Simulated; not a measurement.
# The substitutional impurity Co_Ga in GaN (F-43m) at charge +1, part 2 of 2

Wanted: the geometry of Co_Ga at charge +1 in GaN (F-43m), and the states that it brings. We take a cell of 54 host atoms with 1 Ga taken out and 1 Co put in.

Plane-wave PAW DFT, r2SCAN; relaxation and single points of a defect supercell at fixed charge in a uniform background.

So far: Set-up; Geometry, r2SCAN.

## 3. Levels and charges at this geometry

Level of this step: plane-wave PAW DFT, r2SCAN; single point of a charged defect supercell on the structure relaxed with r2SCAN; PAW set soft_1.

This run also reports how far each state near the gap is spread, and the spin density at the nuclei.

qp1_M5.point/input.yaml reads:

```yaml
crystal:
  checkpoint: "../qp1_M5.relax.run"
  host: checkpoint
total_charge: 1
basis:
  ecutwfc: 500
  xc_grid: 2
hamiltonian:
  xc: r2scan
  pseudopotentials: { kind: paw, paw: { folder: soft_1 } }
kpoints:
  mp_grid: { grid: [2, 2, 2], shift: [0.5, 0.5, 0.5] }
magnetization:
  spin_polarized: true
  initial_magnetization: 5
  spin_locking: { lock_magnetization: hard }
scf:
  occupations: { method: fixed }
  max_iter: 80
output:
  forces: true
  eigenvalues: true
  charged_corrections:
    epsilon: 6.0
    static_epsilon: 10.56
    defect_position: [0.333333, 0.666667, 0.666667]
  eigenstates: { localisation: true }
  populations: true
  efg: {}
checkpoint:
  read: "../qp1_M5.relax.run"
  write: "../qp1_M5.point.run"
  compress: false
  write_wavefunctions: false
  write_every: 100000
```

Started as:

```sh
$ dft run input.yaml --threads 4 --pin off --max-ram 15073MiB --backend cpu --events-out ev --progress --plain --runs-dir out
```

Numbers of over 12 decimals in the logs are rounded to 6 here.

What it wrote:

```text
[...]
Warning: at least one further symmetry operation maps every atom of the structure, as the run holds it, onto an atom to within 3.36e-5 (fractional), and is not used: no operation is sought that the atoms, as the run holds them, miss by more than 2.00e-5, [...]
[...]
crystal.checkpoint: the structure is that of <dir>, a `relax` run, at its step 5: its result, under r2scan at a charge of 1 e; 54 atoms read, 1 with a starting moment; crystal.structure_sha256 for this input is
[...]
Crystal: 54 atoms, lattice volume = 614.353 Å³
Basis set: ecut = 500 eV, 15593 PW (Γ), exchange–correlation on 144×144×144 points (8 copies of the dense FFT grid, shifted against one another)
Bands: 301, of which v1, the nominal top of the filled ones, is band 245 counted from 1 (244 counted from 0)
Symmetry: 1 space group operations
[...]
k-points: 4 of 8 (time reversal used)
[...]
Stability of the state it starts from, as read at its close in the collinear treatment: not read, because the mixer in use, unlike msr1, does not test its closes by its own steps (another_mixer); its run was given moments
Starting moments: Σ|m| = 5 μB on 1 of 54 sites; this step starts from the density that it was given
[...]
SCF iter   1: F=—  HF=-114110.534666 eV  |F-HF|=—  |Δ(HF+E_count)|=         —  Δρ=1.21e-6 (↑9.09e-7 ↓1.21e-6)  dr2=1.64e-8  dr2_τ=9.54e-11  dr2_m=2.59e-9  M=5.000 μB ∫|m|=5.096 μB  β_m=1.20  ethr=1.06e-11  ⟨swp⟩=3.5  Hψ=5966  notcnv=0
[...]
SCF iter   2: F=-114110.534666 eV  HF=-114110.534666 eV  |F-HF|=1.16e-8  |Δ(HF+E_count)|=   1.59e-8  Δρ=1.24e-6 (↑6.28e-7 ↓1.24e-6)  dr2=1.39e-8  dr2_τ=6.69e-11  dr2_m=2.00e-9  M=5.000 μB ∫|m|=5.096 μB  ethr=3.36e-12  ⟨swp⟩=3.0  Hψ=4956  notcnv=0
SCF 1 converged in 2 iterations: F = -114110.534666 eV  dr2 = 1.39e-8
[...]
this state was not tested for a lower state beside it, because the mixer in use, unlike msr1, does not test its closes by its own steps (another_mixer; see scf.mixing.algorithm and scf.lower_state_search)
SCF converged after 2 iterations
Magnetization: 5.0000 μB (247.0000 up, 242.0000 down)
Absolute magnetization: 5.0960 μB (∫|ρ↑−ρ↓|, with the PAW one-centre terms)
[...]
Per-site moments (μB) at R_I (Å): [(2.6202470403737732e-5, 0.801903), (0.000192572, 0.800964), (3.0868739193170185e-5, 0.801913), [... 51 left out ...]
Free energy (F): -114110.534666 eV
[...]
Internal energy: -114110.534666 eV  (E = F + TS)
E sigma→0 (E₀):  -114110.534666 eV
Fermi energy:    9.475810 (↑ 9.475810, ↓ 9.303604) eV
[...]
--- Forces (eV/Å), atoms counted from 1 ---
  atom   1  Ga     0.00234954     0.00037090     0.00023414
  atom   2  N      0.00035633    -0.00001563     0.00017381
  [... 2 atoms left out ...]
  atom   5  Ga     0.00452816    -0.00542623     0.00215954
  [... 7 atoms left out ...]
  atom  13  Ga     0.00420898     0.00530681    -0.00562726
  [... 3 atoms left out ...]
  atom  17  Ga    -0.00396508    -0.00319674    -0.00359883
  atom  18  N     -0.00095570    -0.00052628     0.00081133
  [... 6 atoms left out ...]
  atom  25  Ga     0.00376583     0.00394968    -0.00604274
  [... 4 atoms left out ...]
  atom  30  N      0.00526873    -0.00460741     0.00521286
  atom  31  Ga     0.00532834     0.00334419    -0.00483710
  [... 2 atoms left out ...]
  atom  34  N      0.00542274     0.00454462    -0.00670944
  atom  35  Co    -0.00178983     0.00639668     0.00633518
  atom  36  N     -0.00613957    -0.00686110    -0.00744054
  [... 18 atoms left out ...]
  max |Σ_I F_I| component: 6.89e-3 eV/Å
--- PAW observables at the nuclei: V_zz in 10²¹ V/m², potentials from the cell's mean, atoms counted from 1 ---
  [... 8 lines on atoms farther from the defect left out ...]
  atom   5  Ga V_zz =    +3.138038   η = 0.3174   by run symmetry: allowed
            electrostatic potential = -4135.111712 V   contact ρ = 191345.323997 e/Å³   contact ρ_s (e/Å³): all electrons +0.029652, valence +0.023134
  [... 14 lines on atoms farther from the defect left out ...]
  atom  13  Ga V_zz =    +3.132336   η = 0.3146   by run symmetry: allowed
[...]
atom  17  Ga V_zz =    +3.146096   η = 0.3314   by run symmetry: allowed
[...]
atom  18  N  V_zz =    -0.143757   η = 0.0530   by run symmetry: allowed
[...]
atom  25  Ga V_zz =    +3.127603   η = 0.3180   by run symmetry: allowed
[...]
atom  30  N  V_zz =    -0.137905   η = 0.0668   by run symmetry: allowed
[...]
atom  31  Ga V_zz =    +3.188357   η = 0.3331   by run symmetry: allowed
[...]
atom  34  N  V_zz =    -0.137184   η = 0.0634   by run symmetry: allowed
[...]
atom  35  Co V_zz =    -0.022192   η = 0.8959   by run symmetry: allowed
[...]
atom  36  N  V_zz =    -0.111995   η = 0.0322   by run symmetry: allowed
[...]
--- Charged-cell corrections in eV (Makov–Payne, q = +1.000 e, ε = 6.000 of the electrons, 10.560 with the ions) ---
[...]
E_corr1          = +0.407697  (monopole, q²α_M/2εL)
  F Makov-Payne    = n/a  (the rows are of the electrons' constant alone; dft place-levels tells what screens the charge)
[...]
--- Band table (eV; the first three rows and the last of 8) ---
[...]
[... further k-points left out ...]
--- Löwdin populations: 54 sites ---
  site symbol       q [e]    m [muB]
     0     Ga     12.1494    -0.0008
     1      N      5.7973     0.0004
  [... 2 atoms left out ...]
     4     Ga     12.1638     0.0002
  [... 7 atoms left out ...]
    12     Ga     12.1638     0.0002
  [... 3 atoms left out ...]
    16     Ga     12.1634     0.0007
    17      N      5.8318     0.4143
  [... 6 atoms left out ...]
    24     Ga     12.1638     0.0002
  [... 4 atoms left out ...]
    29      N      5.8318     0.4140
    30     Ga     12.1637     0.0003
  [... 2 atoms left out ...]
    33      N      5.8318     0.4140
    34     Co     15.4486     2.9189
    35      N      5.8310     0.4172
  [... 18 atoms left out ...]
  spilling = 0.001812 (of n_electrons = 489.000000)
```

Elapsed: 2 min, on 4 threads of Arm Neoverse V1, shared host; peak memory 4.9 GiB.

From eigenstates.tsv, first k-point; energies on the run's zero. The participation number counts the atoms that a state is spread over, of 54; bands count from 0.

```csv
spin,band,energy (eV),occupation,participation,largest share on,share
down,236,8.682,1.00,29.9,N38,0.07
down,237,8.718,1.00,32.4,N52,0.05
down,238,8.864,1.00,34.7,N24,0.04
down,239,8.864,1.00,34.7,N38,0.04
down,240,9.303,1.00,29.1,N44,0.06
down,241,9.304,1.00,29.1,N2,0.06
down,242,9.980,0.00,2.3,Co35,0.65
down,243,9.980,0.00,2.3,Co35,0.65
down,244,10.811,0.00,3.3,Co35,0.52
down,245,11.065,0.00,3.5,Co35,0.49
down,246,11.065,0.00,3.5,Co35,0.49
up,241,8.783,1.00,31.6,N38,0.08
up,242,8.923,1.00,9.8,N36,0.22
up,243,9.056,1.00,25.3,N30,0.09
up,244,9.056,1.00,25.3,N18,0.10
up,245,9.476,1.00,28.1,N34,0.08
up,246,9.476,1.00,28.1,N18,0.09
up,247,12.313,0.00,53.4,N10,0.02
up,248,14.081,0.00,53.1,N24,0.02
up,249,14.172,0.00,50.4,Ga9,0.03
up,250,14.186,0.00,50.3,Ga11,0.03
up,251,14.186,0.00,50.3,Ga29,0.03
```

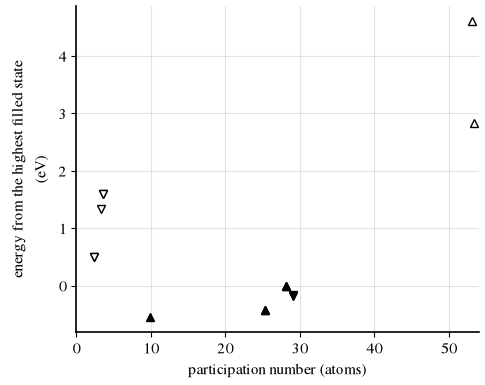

States next to the filling edge at the first k-point: energy against spread. Filled marks are occupied, open marks empty; triangles up and down are the spins.

Under r2SCAN at the first k-point of a 2×2×2 shifted mesh, the highest filled state is spin up, spread over 28 of 54 atoms, and the lowest empty one, 0.50 eV above it, is spin down, spread over 2 of 54 atoms.

Löwdin populations of the atoms near the centre, and their excess over far atoms of the same element, which can also hold differences between inequivalent host sites (the log counts sites from 0):

```csv
atom,distance from the centre (Å),electrons,excess
Co35,0.01,15.449,-
N18,1.90,5.832,0.038
N36,1.91,5.831,0.038
N30,1.91,5.832,0.038
N34,1.92,5.832,0.038
Ga13,3.18,12.164,0.014
Ga17,3.19,12.163,0.013
Ga5,3.19,12.164,0.014
```

The largest moments in the atoms' spheres: Co35 2.85, N36 0.29, N18 0.29, N30 0.29, N34 0.29, N42 0.03 μB.

Contact couplings A = (2/3) μ0 ge μB gN μN ρs / (2S h), for each element's most abundant magnetic isotope:

```csv
atom,isotope,distance from the centre (Å),contact spin density (e/Å³),A (MHz)
Co35,59Co,0.01,-2.61,-82.0
N36,14N,1.91,0.914,8.8
N18,14N,1.90,0.901,8.6
N30,14N,1.91,0.901,8.6
N34,14N,1.92,0.900,8.6
Ga37,69Ga,5.50,-0.0928,-3.0
Ga19,69Ga,5.51,-0.0905,-2.9
Ga41,69Ga,5.50,-0.0905,-2.9
Ga49,69Ga,5.50,-0.0905,-2.9
Ga17,69Ga,3.19,0.0713,2.3
```

From the caveats of place-levels on the r2SCAN run of this state at a 2×2×2 shifted mesh, each cut to its opening words:

- charge +1 (5 μB): its alignment with the host at atomic sites is doubtful: the mean over the far sites moves by -0.1116 eV from their farther parts to their nearer, more than [...]
- charge +1 (5 μB): flagged: stability check not made

## 4. Summary of results

```
charge                                                                 : +1
total moment                                                           : 5.00 μB, locked in the input
energy gained in the first finished relaxation of this state as set up : 1.34 eV, from the randomly displaced start
largest displacement from the ideal sites                              : 0.04 Å
neighbours of Co35                                                     : N 1.91, N 1.91, N 1.91, N 1.91, Ga 3.19, Ga 3.19, Ga 3.19, Ga 3.19, Ga 3.19, Ga 3.19, Ga 3.19, Ga 3.19, Ga 3.19, Ga 3.19 Å
correction by place-levels, image charge and alignment (r2SCAN)        : 0.21 eV
move of Co35 off its site                                              : 0.00 Å
highest filled state at the first k-point                              : spin up, spread over 28 of 54 atoms
lowest empty state at the first k-point                                : 0.50 eV above it, spin down, spread over 2 of 54 atoms
largest moment in an atom's sphere                                     : 2.85 μB on Co35
largest contact hyperfine coupling                                     : -82 MHz (59Co, Co35)
```

At charge +1 the cell relaxes by 1.34 eV from its start (a figure that depends in part on that start) in its first finished relaxation; after the last one (r2SCAN) atoms stand up to 0.04 Å from the ideal sites; at the first k-point the highest filled state is spread over 28 of 54 atoms and the lowest empty one lies 0.50 eV above it. place-levels (r2SCAN) holds charge +1 at 5 μB (lowest), 1 μB (0.08 eV over the lowest) and 3 μB (0.15 eV over the lowest), and puts (+1/0) at 0.14 eV above the valence top, with a gap of 2.17 eV. The energy fell by 1.336 eV from the randomly displaced start; against the sites as typed, N18 ends farthest off, by 0.04 Å, once the mean shift is taken out. Against a neutral run at the same places, place-levels reads the difference in charge as narrow (0.83 Å where it is widest against the cell, wide from 1.35 Å); the carrier so read can be that of either run. Limits: r2SCAN makes the gap too small and tends to spread out bound carriers.

[Logs are printed without paths, hosts, clocks, repeated set-up lines and the standing remarks that a program may print on its own settings, such as how far it seeks lower states.]

[Hosts, paths, dates, database ids (printed as entryN), source tags and the programs' standing remarks are cut or masked in the printed files.]

[A defect's name tells the site on which it was built; relaxed atoms can leave that site.]

[For some hosts the program warned that the k-mesh of the response run may be too coarse for force constants and the static dielectric constant; such warnings are not shown here.]
